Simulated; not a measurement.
# CH₅AlSSi: single points with varied inputs, part 2 of 2

Gaussian basis; the settings change from run to run. The steps go on from the part before.

### Step 7. r2SCAN50/6-31++G**

Options: charge -1, multiplicity 2, restricted open-shell orbitals, coordinates scaled by 0.92.

Input file in.yaml:

```yaml
crystal:
  periodic: [false, false, false]
  atoms:
    - {symbol: Al, position_ang: [-0.412914, 1.278905, -0.639118]}
    - {symbol: C, position_ang: [0.770542, -0.041759, -0.308975]}
    - {symbol: Si, position_ang: [0.171477, -1.017265, 0.908974]}
    - {symbol: S, position_ang: [-0.716798, -0.927326, -0.836089]}
    - {symbol: H, position_ang: [-0.422822, 1.894810, -1.958979]}
    - {symbol: H, position_ang: [-1.126832, 1.795951, 0.523739]}
    - {symbol: H, position_ang: [1.565816, -0.328028, -0.842009]}
    - {symbol: H, position_ang: [0.729616, -2.230095, 1.168406]}
    - {symbol: H, position_ang: [-0.476665, -0.467697, 1.968411]}
basis:
  gaussian: {orbitals: "6-31++G**"}
total_charge: -1
magnetization: {spin_polarized: false, initial_magnetization: 1}
hamiltonian: {xc: {name: r2SCAN50}}
output: {forces: true}
```

Started as:

```console
$ dft run in.yaml --threads 2 --pin off --events-out ev --progress --plain --max-ram 4352MiB
```

Output:

```text
Functional definition: r2SCAN50
  name "r2SCAN50"
  cite "Bursch, Neugebauer, Ehlert & Grimme, J. Chem. Phys. 156, 134105 (2022) doi:10.1063/5.0086040"
  cite "Furness, Kaplan, Ning, Perdew & Sun, J. Phys. Chem. Lett. 11, 8208 (2020) doi:10.1021/acs.jpclett.0c02405"
  cite "Furness, Kaplan, Ning, Perdew & Sun, J. Phys. Chem. Lett. 11, 9248 (2020) doi:10.1021/acs.jpclett.0c03077"
  parent r2scan
  parameter a = 0.5
  parameter k0 = 0.174
  parameter k1 = 0.065
  parameter a1 = 4.9479
  exchange = (1 - a)*r2scan_x(k0 = k0, k1 = k1, a1 = a1) + a*exact_x
  correlation = r2scan_c
1012 factors; integrals over basis functions are off by at most 1.2e-3 eV
mean field evaluation 1: about -26417.4026 eV, gradient 3.6e1 eV
mean field evaluation 2: about -26417.4575 eV, gradient 3.6e1 eV
mean field evaluation 4: about -26421.0447 eV, gradient 3.7e0 eV
mean field evaluation 8: about -26421.1252 eV, gradient 2.3e-1 eV
mean field evaluation 16: about -26421.1287 eV, gradient 6.9e-3 eV
mean field evaluation 32: about -26421.1287 eV, gradient 2.4e-5 eV
mean field -26421.12870629 eV, -970.9585710719 hartree, gradient 2.4e-5 eV, S^2 0.750000; 6 other end points of the search recorded, 0 dependent functions left out
the calculation of the forces begins
reference -26421.12872742 eV, -970.9585718483 hartree; 28, 27 occupied and 90, 91 virtual orbitals, 1012 factors
Total energy: -26421.12872742 eV, -970.9585718483 hartree
Atom 0 at    -0.412914     1.278905    -0.639118 Å, force    -0.341903     1.687342    -0.033253 eV/Å
Atom 1 at     0.770542    -0.041759    -0.308975 Å, force     2.029485     2.066174    -0.368380 eV/Å
Atom 2 at     0.171477    -1.017265     0.908974 Å, force     0.997177    -1.220079     4.593055 eV/Å
Atom 3 at    -0.716798    -0.927326    -0.836089 Å, force    -4.106002    -2.152822    -4.653557 eV/Å
Atom 4 at    -0.422822     1.894810    -1.958979 Å, force    -0.118542     1.080522    -2.175109 eV/Å
Atom 5 at    -1.126832     1.795951     0.523739 Å, force    -1.259360     0.917041     1.740300 eV/Å
Atom 6 at     1.565816    -0.328028    -0.842009 Å, force     3.192392    -0.803146    -1.869701 eV/Å
Atom 7 at     0.729616    -2.230095     1.168406 Å, force     1.065502    -2.643275     0.516923 eV/Å
Atom 8 at    -0.476665    -0.467697     1.968411 Å, force    -1.458750     1.068242     2.249720 eV/Å
Dipole moment:    -0.378790    -0.312015    -0.467428 e Å
```

Run time: 13 s. Hardware: 2 threads of Intel Xeon 6975P-C, shared host; peak memory 0.41 GiB.

Largest force 6.569 eV/Å.

### Step 8. wB97/def2-TZVPP

This run has a grid of angular degree 11.

Input file in.yaml:

```yaml
crystal:
  periodic: [false, false, false]
  atoms:
    - {symbol: Al, position_ang: [-0.448819, 1.390114, -0.694694]}
    - {symbol: C, position_ang: [0.837546, -0.045390, -0.335842]}
    - {symbol: Si, position_ang: [0.186388, -1.105723, 0.988015]}
    - {symbol: S, position_ang: [-0.779128, -1.007963, -0.908792]}
    - {symbol: H, position_ang: [-0.459589, 2.059576, -2.129325]}
    - {symbol: H, position_ang: [-1.224817, 1.952121, 0.569281]}
    - {symbol: H, position_ang: [1.701974, -0.356553, -0.915227]}
    - {symbol: H, position_ang: [0.793061, -2.424016, 1.270006]}
    - {symbol: H, position_ang: [-0.518114, -0.508367, 2.139577]}
basis:
  gaussian: {orbitals: def2-TZVPP, final_grid: {core_spheres: 5, valence_spheres: 4, degree: 11}}
hamiltonian: {xc: {name: wB97}}
```

Launched as before.

Output:

```text
Functional definition: wB97
  name "wB97"
  cite "Chai & Head-Gordon, J. Chem. Phys. 128, 084106 (2008) doi:10.1063/1.2834918"
  cite "Becke, J. Chem. Phys. 107, 8554 (1997) doi:10.1063/1.475007"
  parameter omega = 0.4/bohr
  parameter cx1 = 1.13116
  parameter cx2 = -2.74915
  parameter cx3 = 12.0900
  parameter cx4 = -5.71642
  parameter css1 = -2.55352
  parameter css2 = 11.8926
  parameter css3 = -26.9452
  parameter css4 = 17.0927
  parameter cos1 = 3.99051
  parameter cos2 = -17.0066
  parameter cos3 = 1.07292
  parameter cos4 = 8.88211
  # The coefficients of nought are those of the uniform gas.
  exchange = spin_sum(e_x_unif_sr(omega)*poly(b97_u_x, 1, cx1, cx2, cx3, cx4)) + exact_x_lr(omega)
  correlation = spin_sum(e_c_pw_same_spin*poly(b97_u_same, 1, css1, css2, css3, css4))
      + integral(e_c_pw_opposite_spin*poly(b97_u_opposite, 1, cos1, cos2, cos3, cos4))
1316 factors; their error is unknown
439 factors; integrals over basis functions are off by at most 2.8e-5 eV
mean field evaluation 1: about -26426.1806 eV, gradient 3.1e1 eV
mean field evaluation 2: about -26427.0602 eV, gradient 2.5e1 eV
mean field evaluation 4: about -26428.6319 eV, gradient 1.4e0 eV
mean field evaluation 8: about -26428.6594 eV, gradient 7.0e-2 eV
mean field evaluation 16: about -26428.6324 eV, gradient 1.3e-4 eV
mean field -26428.63240906 eV, -971.2343270626 hartree, gradient 6.8e-5 eV, S^2 0.000000; 0 other end points of the search recorded, 0 dependent functions left out
reference -26428.63239457 eV, -971.2343265299 hartree; 27, 27 occupied and 200, 200 virtual orbitals, 1316 factors
Total energy: -26428.63239457 eV, -971.2343265299 hartree
```

Wall time 1.8 s (2 threads of Intel Xeon 6975P-C, shared host); peak memory 0.42 GiB.

### Step 9. LC-wPBE/6-31G

Set apart from the defaults: coordinates scaled by 1.12.

Input file in.yaml:

```yaml
crystal:
  periodic: [false, false, false]
  atoms:
    - {symbol: Al, position_ang: [-0.502677, 1.556927, -0.778057]}
    - {symbol: C, position_ang: [0.938052, -0.050836, -0.376144]}
    - {symbol: Si, position_ang: [0.208755, -1.238409, 1.106577]}
    - {symbol: S, position_ang: [-0.872624, -1.128919, -1.017847]}
    - {symbol: H, position_ang: [-0.514740, 2.306726, -2.384844]}
    - {symbol: H, position_ang: [-1.371795, 2.186375, 0.637595]}
    - {symbol: H, position_ang: [1.906210, -0.399339, -1.025054]}
    - {symbol: H, position_ang: [0.888228, -2.714898, 1.422407]}
    - {symbol: H, position_ang: [-0.580288, -0.569371, 2.396326]}
basis:
  gaussian: {orbitals: 6-31G}
hamiltonian: {xc: {name: LC-wPBE}}
output: {forces: true}
```

Same command.

Output:

```text
Functional definition: LC-wPBE
  name "LC-wPBE"
  cite "Vydrov & Scuseria, J. Chem. Phys. 125, 234109 (2006) doi:10.1063/1.2409292"
  cite "Heyd & Scuseria, J. Chem. Phys. 120, 7274 (2004) doi:10.1063/1.1668634"
  cite "Ernzerhof & Perdew, J. Chem. Phys. 109, 3313 (1998) doi:10.1063/1.476928"
  cite "Perdew, Burke & Ernzerhof, Phys. Rev. Lett. 77, 3865 (1996) doi:10.1103/PhysRevLett.77.3865"
  parent pbe
  parameter omega = 0.4/bohr
  exchange = pbe_x_sr(omega) + exact_x_lr(omega)
  correlation = pbe_c
705 factors; integrals over basis functions are off by at most 2.3e-4 eV
352 factors; integrals over basis functions are off by at most 1.7e-5 eV
mean field evaluation 1: about -26411.4267 eV, gradient 1.9e1 eV
mean field evaluation 2: about -26412.4393 eV, gradient 1.3e1 eV
mean field evaluation 4: about -26412.9943 eV, gradient 7.8e-1 eV
mean field evaluation 8: about -26412.9881 eV, gradient 2.6e-2 eV
mean field -26412.98811278 eV, -970.6594097781 hartree, gradient 3.2e-5 eV, S^2 0.000000; 0 other end points of the search recorded, 0 dependent functions left out
the calculation of the forces begins
reference -26412.98811278 eV, -970.6594097784 hartree; 27, 27 occupied and 31, 31 virtual orbitals, 705 factors
Total energy: -26412.98811278 eV, -970.6594097784 hartree
Atom 0 at    -0.502677     1.556927    -0.778057 Å, force     0.518427    -0.606510     0.100020 eV/Å
Atom 1 at     0.938052    -0.050836    -0.376144 Å, force    -0.501324    -1.020731    -0.456194 eV/Å
Atom 2 at     0.208755    -1.238409     1.106577 Å, force     0.263753     0.376547    -0.929859 eV/Å
Atom 3 at    -0.872624    -1.128919    -1.017847 Å, force     1.389610     0.782948     1.615971 eV/Å
Atom 4 at    -0.514740     2.306726    -2.384844 Å, force     0.045980    -0.797038     1.643884 eV/Å
Atom 5 at    -1.371795     2.186375     0.637595 Å, force     0.877819    -0.703549    -1.405786 eV/Å
Atom 6 at     1.906210    -0.399339    -1.025054 Å, force    -2.695797     0.814077     1.771498 eV/Å
Atom 7 at     0.888228    -2.714898     1.422407 Å, force    -0.937342     2.037575    -0.478057 eV/Å
Atom 8 at    -0.580288    -0.569371     2.396326 Å, force     1.038874    -0.883319    -1.861477 eV/Å
Dipole moment:     0.431388    -0.107194     0.541426 e Å
```

Wall time 1.1 s (2 threads of Intel Xeon 6975P-C, shared host).

Largest force 3.327 eV/Å, dipole 3.36 D.

### Step 10. BLYP/def2-TZVPD

Set apart from the defaults: charge -1, multiplicity 2, coordinates scaled by 0.92, finite nuclei, D4 dispersion.

Input file in.yaml:

```yaml
crystal:
  periodic: [false, false, false]
  atoms:
    - {symbol: Al, position_ang: [-0.412914, 1.278905, -0.639118]}
    - {symbol: C, position_ang: [0.770542, -0.041759, -0.308975]}
    - {symbol: Si, position_ang: [0.171477, -1.017265, 0.908974]}
    - {symbol: S, position_ang: [-0.716798, -0.927326, -0.836089]}
    - {symbol: H, position_ang: [-0.422822, 1.894810, -1.958979]}
    - {symbol: H, position_ang: [-1.126832, 1.795951, 0.523739]}
    - {symbol: H, position_ang: [1.565816, -0.328028, -0.842009]}
    - {symbol: H, position_ang: [0.729616, -2.230095, 1.168406]}
    - {symbol: H, position_ang: [-0.476665, -0.467697, 1.968411]}
basis:
  gaussian: {orbitals: def2-TZVPD, nuclear_model: gaussian}
total_charge: -1
magnetization: {spin_polarized: true, initial_magnetization: 1}
hamiltonian: {xc: {name: BLYP}, dispersion: d4}
output: {forces: true}
```

Same command.

Output:

```text
Functional definition: BLYP
  name "BLYP"
  cite "Becke, Phys. Rev. A 38, 3098 (1988) doi:10.1103/PhysRevA.38.3098"
  cite "Lee, Yang & Parr, Phys. Rev. B 37, 785 (1988) doi:10.1103/PhysRevB.37.785"
  parameter beta = 0.0042
  parameter a = 0.04918
  parameter b = 0.132
  parameter c = 0.2533
  parameter d = 0.349
  exchange = b88_x(beta = beta)
  correlation = lyp_c(a = a, b = b, c = c, d = d)
1261 factors; their error is unknown
mean field evaluation 1: about -26415.4550 eV, gradient 4.7e1 eV
mean field evaluation 2: about -26339.2127 eV, gradient 1.0e2 eV
mean field evaluation 4: about -26425.3573 eV, gradient 9.7e0 eV
mean field evaluation 8: about -26426.0771 eV, gradient 3.0e-1 eV
mean field evaluation 16: about -26426.0625 eV, gradient 2.5e-3 eV
mean field evaluation 32: about -26424.7656 eV, gradient 2.4e0 eV
mean field -26426.06246238 eV, -971.1398832642 hartree, gradient 2.3e-5 eV, S^2 0.750532; 10 other end points of the search recorded, 0 dependent functions left out
the calculation of the forces begins
reference -26426.06281177 eV, -971.1398961039 hartree; 28, 27 occupied and 186, 187 virtual orbitals, 1261 factors
Total energy: -26426.75354663 eV, -971.1652801417 hartree
Atom 0 at    -0.412914     1.278905    -0.639118 Å, force    -0.446021     1.973099    -0.105884 eV/Å
Atom 1 at     0.770542    -0.041759    -0.308975 Å, force     2.581517     2.448764    -0.040021 eV/Å
Atom 2 at     0.171477    -1.017265     0.908974 Å, force     0.741938    -1.303584     4.280550 eV/Å
Atom 3 at    -0.716798    -0.927326    -0.836089 Å, force    -4.588508    -2.677070    -4.719383 eV/Å
Atom 4 at    -0.422822     1.894810    -1.958979 Å, force    -0.117525     1.075330    -2.141619 eV/Å
Atom 5 at    -1.126832     1.795951     0.523739 Å, force    -1.218942     0.936506     1.737253 eV/Å
Atom 6 at     1.565816    -0.328028    -0.842009 Å, force     3.342766    -0.849261    -1.988306 eV/Å
Atom 7 at     0.729616    -2.230095     1.168406 Å, force     1.129885    -2.679135     0.617813 eV/Å
Atom 8 at    -0.476665    -0.467697     1.968411 Å, force    -1.425110     1.075350     2.359597 eV/Å
Dipole moment:     0.543308     0.039660     0.231135 e Å
```

Run time: 11 s. Hardware: 2 threads of Intel Xeon 6975P-C, shared host; peak memory 0.73 GiB.

Largest force 7.106 eV/Å, ⟨S²⟩ 0.751.

### Step 11. The runs in one table

```tsv
level	charge	multiplicity	geometry	functions	energy (eV)	time
wB97M-V/aug-cc-pVTZ	1	2	shaken, point charge	311	-26420.694	37 s
SPW92/6-31G*	1	2	relaxed	82	-26361.062	3 s
HSE06/x2c-TZVPPall	0	1	relaxed, point charge	227	-26475.929	2.5 s
B3LYP/def2-SVP	0	3	relaxed, point charge	93	-26416.577	11 s
PBEsol/aug-cc-pVDZ	0	1	relaxed	149	-26364.029	1.6 s
r2SCAN50/6-31++G**	-1	2	scaled	118	-26421.129	13 s
wB97/def2-TZVPP	0	1	relaxed	227	-26428.632	1.8 s
LC-wPBE/6-31G	0	1	scaled	58	-26412.988	1.1 s
BLYP/def2-TZVPD	-1	2	scaled	214	-26426.754	11 s
```

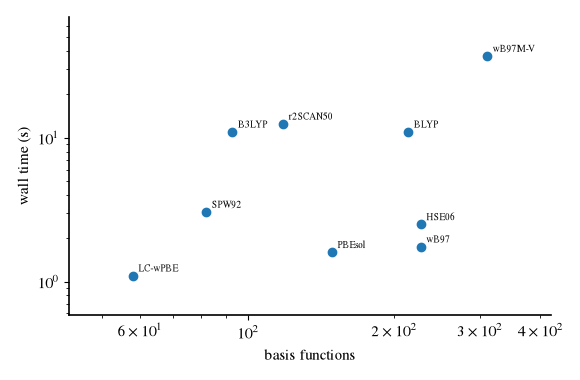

Wall time against the number of basis functions (shared host).

### Step 12. Outcome

This closing draws on all 2 parts.

| quantity | value |
| --- | --- |
| runs | 9 |
| quickest | LC-wPBE/6-31G, 1.1 s |
| slowest | wB97M-V/aug-cc-pVTZ, 37 s |
| spread of total energies, same state and geometry | 64.6 eV |

What this shows: Run time spans a factor of 34, from LC-wPBE/6-31G to wB97M-V/aug-cc-pVTZ. The jobs differ in tasks and options as well as level. The totals spread over 65 eV; they can't be compared across methods or bases.
